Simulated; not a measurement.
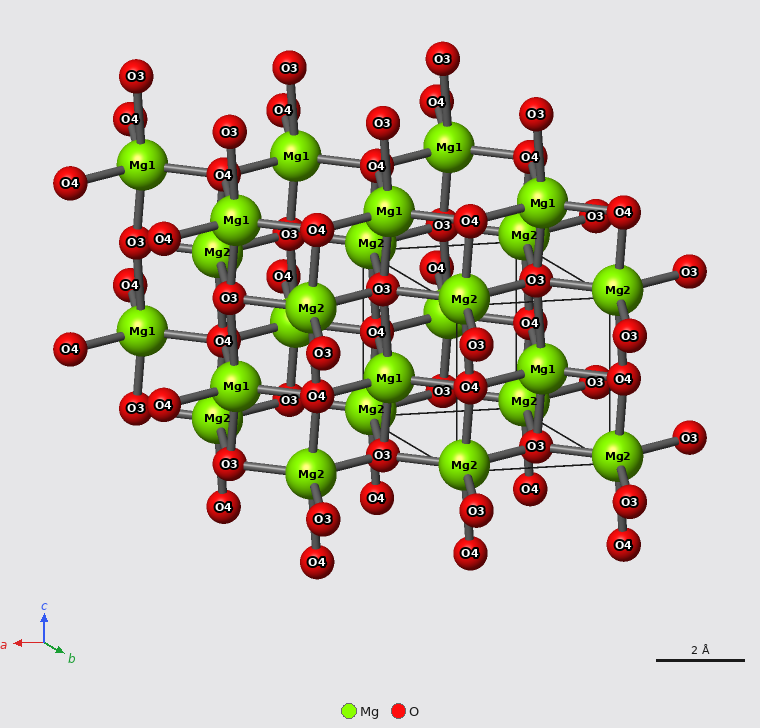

The structure (ball-and-stick view of the cell of the calculation, repeated 3 × 2 × 2, seen at an oblique angle; bonded neighbours outside the cell are drawn too; atoms are numbered from 1 in the order of the input).

# Mending a single-point calculation on MgO

System: MgO (4 atoms in the cell).
Method of run A: DFT, PBE, plane waves, PAW, PAW set soft_1, no spin polarisation.

The structure derives from a Materials Project entry. Some settings of this run were made unusual or wrong on purpose. Text and figures count atoms from 1; the logs count them from 0 in places.

### Input file, run A
```yaml
crystal:
  lattice:
    - [3.5213164919, 0.0, 0.0]
    - [-1.760658246, 3.0495495368, 0.0]
    - [0.0, 0.0, 4.2393824272]
  atoms:
    - { symbol: Mg, position: [0.6431811322, 0.3333333333, 0.7150892547] }
    - { symbol: Mg, position: [0.3568188678, 0.6666666667, 0.2849107453] }
    - { symbol: O, position: [0.6834876564, 0.3333333333, 0.2497036058] }
    - { symbol: O, position: [0.3165123436, 0.6666666667, 0.7502963942] }
basis:
  ecutwfc: "120 eV"
kpoints:
  mp_grid: { grid: [9, 9, 6] }
hamiltonian:
  xc: pbe
  pseudopotentials: { kind: paw, paw: { folder: soft_1 } }
scf:
  occupations: { method: gaussian, width: 0.05 }
  max_iter: 60
output:
  forces: true
  eigenvalues: true
  stress: true
```

Launched with:
```bash
dft run input.yaml --threads 1 --pin off --max-ram 2048MiB --backend cpu --events-out ev --progress --plain --runs-dir out
```

Hardware: 1 thread of Arm Neoverse N1, 98 GiB of memory available, shared host.

### Output, shortened to warnings, some set-up lines, iterations and results (run A)
```
Warning: basis.ecutwfc = 120 eV is below the records' recommended 420 eV, and the density's cutoff is lower with it unless basis.ecutrho_ratio is high enough to keep the records' density cutoff: compare with a run at a higher cutoff
Basis set: ecut = 120 eV, 121 PW (Γ), exchange–correlation on 30×30×32 points (8 copies of the dense FFT grid, shifted against one another)
Symmetry: 2 space group operations
k-points: 244 of 486
Initial density: superposition of atomic densities (chi_scale 0.1, normalization cell, long waves kept (reshape's long-wave potential 0.02 eV rms))
[...]
SCF iter   1: F=—  HF=-4834.194237 eV  |F-HF|=—  |Δ(HF+E_count)|=         —  Δρ=4.80e-1  dr2=4.96e1  ethr=3.10e-3  ⟨swp⟩=4.7  Hψ=20383  notcnv=0
SCF iter   2: F=—  HF=-4807.247020 eV  |F-HF|=—  |Δ(HF+E_count)|=    2.69e1  Δρ=2.04e-1  dr2=6.57e0  ethr=3.10e-3  ⟨swp⟩=3.0  Hψ=13437  notcnv=0
SCF iter   3: F=—  HF=-4802.482128 eV  |F-HF|=—  |Δ(HF+E_count)|=    4.76e0  Δρ=3.80e-2  dr2=3.31e-1  ethr=3.10e-3  ⟨swp⟩=2.0  Hψ=11683  notcnv=0
SCF iter   4: F=—  HF=-4802.336289 eV  |F-HF|=—  |Δ(HF+E_count)|=   1.46e-1  Δρ=4.32e-3  dr2=9.74e-3  ethr=1.03e-3  ⟨swp⟩=2.1  Hψ=6002  notcnv=0
SCF iter   5: F=—  HF=-4802.334013 eV  |F-HF|=—  |Δ(HF+E_count)|=   2.28e-3  Δρ=8.48e-4  dr2=2.50e-4  ethr=3.05e-5  ⟨swp⟩=2.0  Hψ=6221  notcnv=0
SCF iter   6: F=—  HF=-4802.334100 eV  |F-HF|=—  |Δ(HF+E_count)|=   8.71e-5  Δρ=1.17e-4  dr2=9.17e-6  ethr=7.81e-7  ⟨swp⟩=2.1  Hψ=5956  notcnv=0
SCF iter   7: F=—  HF=-4802.337401 eV  |F-HF|=—  |Δ(HF+E_count)|=   3.30e-3  Δρ=1.90e-4  dr2=1.17e-5  ethr=2.87e-8  ⟨swp⟩=3.0  Hψ=9562  notcnv=0
SCF iter   8: F=—  HF=-4802.337401 eV  |F-HF|=—  |Δ(HF+E_count)|=   4.61e-7  Δρ=1.24e-4  dr2=4.95e-6  ethr=2.87e-8  ⟨swp⟩=1.0  Hψ=4880  notcnv=0
SCF iter   9: F=-4802.337400 eV  HF=-4802.337400 eV  |F-HF|=1.07e-9  |Δ(HF+E_count)|=   6.90e-8  Δρ=8.93e-6  dr2=3.06e-8  ethr=3.13e-10  ⟨swp⟩=3.2  Hψ=18711  notcnv=0
SCF 1 converged in 9 iterations: F = -4802.337400 eV  dr2 = 3.06e-8
SCF converged after 9 iterations
Free energy (F): -4802.337400 eV
Harris-Foulkes:  -4802.337400 eV  (|F-HF|=1.07e-9)
Internal energy: -4802.337287 eV  (E = F + TS)
E sigma→0 (E₀):  -4802.337344 eV
Entropy (-TS):   -0.000113 eV (-0.028 meV/atom)
Fermi energy:    8.016452 eV
--- Per-component energies (eV) ---
  E_band       = -799.309764
  E_kinetic    = 659.519242
  E_local      = -3484.533269  (includes V_loc(G=0)·N_el)
  E_nonlocal   = 356.439847
  E_hartree    = 1103.422001
  E_xc         = -242.016819
  E_vxc        = -310.777969  (∫ρ·V_xc dr)
  E_paw        = -909.659351  (= ΣΔE_a)
  E_vpaw       = -226.836061  (= ΣTr[D̂ρ^β])
  E_aug_tail   = 0.034711  (compensation charges beyond the density's cutoff)
  E_ewald      = -2285.543650
  E_smearing   = -0.000113  (= −TS)
  E_closure    = -0.000000  (closes the sum)
  Σ components = -4802.337400   (vs F -4802.337400, Δ=0.00e0)
--- Forces (eV/Å), atoms counted from 1 ---
  atom   1  Mg    -0.79630183    -0.07976009     1.92337852
  atom   2  Mg     0.79630183     0.07976009    -1.92337852
  atom   3  O     -0.64279090    -0.09949972     1.40315942
  atom   4  O      0.64279090     0.09949972    -1.40315942
  max |Σ_I F_I| component: 0.00e0 eV/Å
--- Stress (GPa, compression-positive) ---
      -10.528463       4.385188     -15.236031
        4.385188     -11.020935       2.412664
      -15.236031       2.412664     -55.591226
  P = ⅓ Tr σ = -25.7135 GPa (-257.135 kbar)
```

Question: Diagnose this run and give a change of the input that cures it.

Answer: The input was spoiled on purpose: a cutoff far too low (`basis.ecutwfc`). The plane-wave basis is far from complete, so energies, forces and above all the stress are wrong. The program still converged, but the numbers can't be taken as results for the intended system. Warnings of the run: the cutoff is below the recommended one.

A run of the same system that converges differs from this input as follows (lines with − go, lines with + come):
```diff
-  ecutwfc: "120 eV"
+  ecutwfc: 520.0
-  max_iter: 60
```

### Output, shortened to warnings, some set-up lines, iterations and results (run B)
```
Basis set: ecut = 520 eV, 1239 PW (Γ), exchange–correlation on 54×54×64 points (8 copies of the dense FFT grid, shifted against one another)
Symmetry: 2 space group operations
k-points: 244 of 486
Initial density: superposition of atomic densities (chi_scale 0.1, normalization cell, long waves kept (reshape's long-wave potential 0.02 eV rms))
[...]
SCF iter   1: F=—  HF=-4988.051992 eV  |F-HF|=—  |Δ(HF+E_count)|=         —  Δρ=6.90e-2  dr2=1.80e0  ethr=3.10e-3  ⟨swp⟩=6.0  Hψ=24789  notcnv=0
SCF iter   2: F=—  HF=-4987.781700 eV  |F-HF|=—  |Δ(HF+E_count)|=   2.70e-1  Δρ=3.60e-2  dr2=5.50e-1  ethr=3.10e-3  ⟨swp⟩=2.2  Hψ=10635  notcnv=0
SCF iter   3: F=—  HF=-4987.766166 eV  |F-HF|=—  |Δ(HF+E_count)|=   1.55e-2  Δρ=8.46e-3  dr2=4.88e-2  ethr=1.72e-3  ⟨swp⟩=2.7  Hψ=8087  notcnv=0  defer=4
SCF iter   4: F=—  HF=-4987.767575 eV  |F-HF|=—  |Δ(HF+E_count)|=   1.41e-3  Δρ=5.26e-3  dr2=8.50e-3  ethr=1.53e-4  ⟨swp⟩=2.1  Hψ=7828  notcnv=0
SCF iter   5: F=—  HF=-4987.767303 eV  |F-HF|=—  |Δ(HF+E_count)|=   2.72e-4  Δρ=1.28e-3  dr2=6.62e-4  ethr=2.66e-5  ⟨swp⟩=2.0  Hψ=7490  notcnv=0
SCF iter   6: F=—  HF=-4987.768260 eV  |F-HF|=—  |Δ(HF+E_count)|=   9.56e-4  Δρ=1.85e-4  dr2=1.17e-5  ethr=2.07e-6  ⟨swp⟩=2.0  Hψ=7169  notcnv=0
SCF iter   7: F=—  HF=-4987.768138 eV  |F-HF|=—  |Δ(HF+E_count)|=   1.22e-4  Δρ=3.07e-5  dr2=2.96e-7  ethr=3.65e-8  ⟨swp⟩=2.0  Hψ=8389  notcnv=0
SCF iter   8: F=-4987.768139 eV  HF=-4987.768139 eV  |F-HF|=1.33e-8  |Δ(HF+E_count)|=   1.03e-6  Δρ=3.99e-6  dr2=6.68e-9  ethr=3.13e-10  ⟨swp⟩=7.0  Hψ=25207  notcnv=0
SCF 1 converged in 8 iterations: F = -4987.768139 eV  dr2 = 6.68e-9
SCF converged after 8 iterations
Free energy (F): -4987.768139 eV
Harris-Foulkes:  -4987.768139 eV  (|F-HF|=1.33e-8)
Internal energy: -4987.768139 eV  (E = F + TS)
E sigma→0 (E₀):  -4987.768139 eV
Fermi energy:    7.389968 eV
--- Per-component energies (eV) ---
  E_band       = -661.101781
  E_kinetic    = 484.374569
  E_local      = -3896.124141  (includes V_loc(G=0)·N_el)
  E_nonlocal   = 494.155732
  E_hartree    = 1342.012954
  E_xc         = -200.178308
  E_vxc        = -256.315300  (∫ρ·V_xc dr)
  E_paw        = -926.465737  (= ΣΔE_a)
  E_vpaw       = -171.219167  (= ΣTr[D̂ρ^β])
  E_aug_tail   = 0.000443  (compensation charges beyond the density's cutoff)
  E_ewald      = -2285.543650
  E_smearing   = -0.000000  (= −TS)
  E_closure    = 0.000000  (closes the sum)
  Σ components = -4987.768139   (vs F -4987.768139, Δ=0.00e0)
--- Forces (eV/Å), atoms counted from 1 ---
  atom   1  Mg     0.62992120    -0.06939298     2.16964239
  atom   2  Mg    -0.62992120     0.06939298    -2.16964239
  atom   3  O     -0.26810364    -0.01798705    -0.07333609
  atom   4  O      0.26810364     0.01798705     0.07333609
  max |Σ_I F_I| component: 0.00e0 eV/Å
--- Stress (GPa, compression-positive) ---
        0.451651      -0.937660       1.051489
       -0.937649       0.899958      -0.189294
        1.051488      -0.189292       6.102990
  P = ⅓ Tr σ = 2.4849 GPa (24.849 kbar)
```

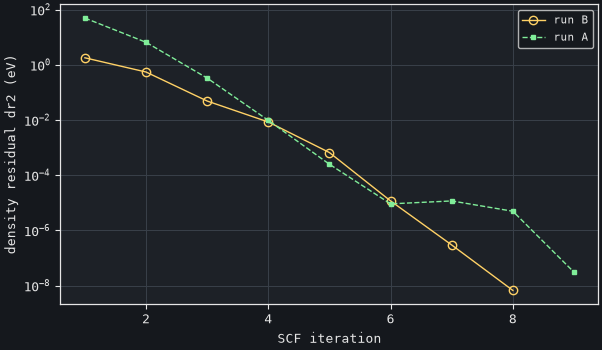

Convergence of the two runs: density residual dr2 against the SCF iteration. Run B takes 8 iterations in all, and run A takes 9.

### The two runs side by side

```csv
quantity,run A,run B
outcome,converged,converged
free energy per atom (eV),−1200.5844,−1246.9420
gap on the mesh (eV),0.02,3.23
pressure (GPa),−25.71,2.48
largest force (eV/Å),2.083,2.260
SCF iterations,9,8
irreducible k-points,244,244
plane waves at Γ,121,1239
wall time (shared host),5.2 s,27 s
```

The free energy of run B is 46357.7 meV per atom lower, which comes mainly from the change of cutoff or grids; a solver setting shouldn't move a converged energy. The gap on the mesh goes from 0.02 to 3.23 eV. The pressure goes from −25.71 to 2.48 GPa. The largest force goes from 2.083 to 2.260 eV/Å. More plane waves can only lower the energy of a fixed Hamiltonian, so the higher cutoff gives the lower value. The lower cutoff gives the lower pressure, as an incomplete plane-wave basis does (Pulay stress). The SCF takes 8 iterations against 9. The plane waves at Γ go from 121 to 1239. On the same kind of shared host run B took about 5.1 times as long.
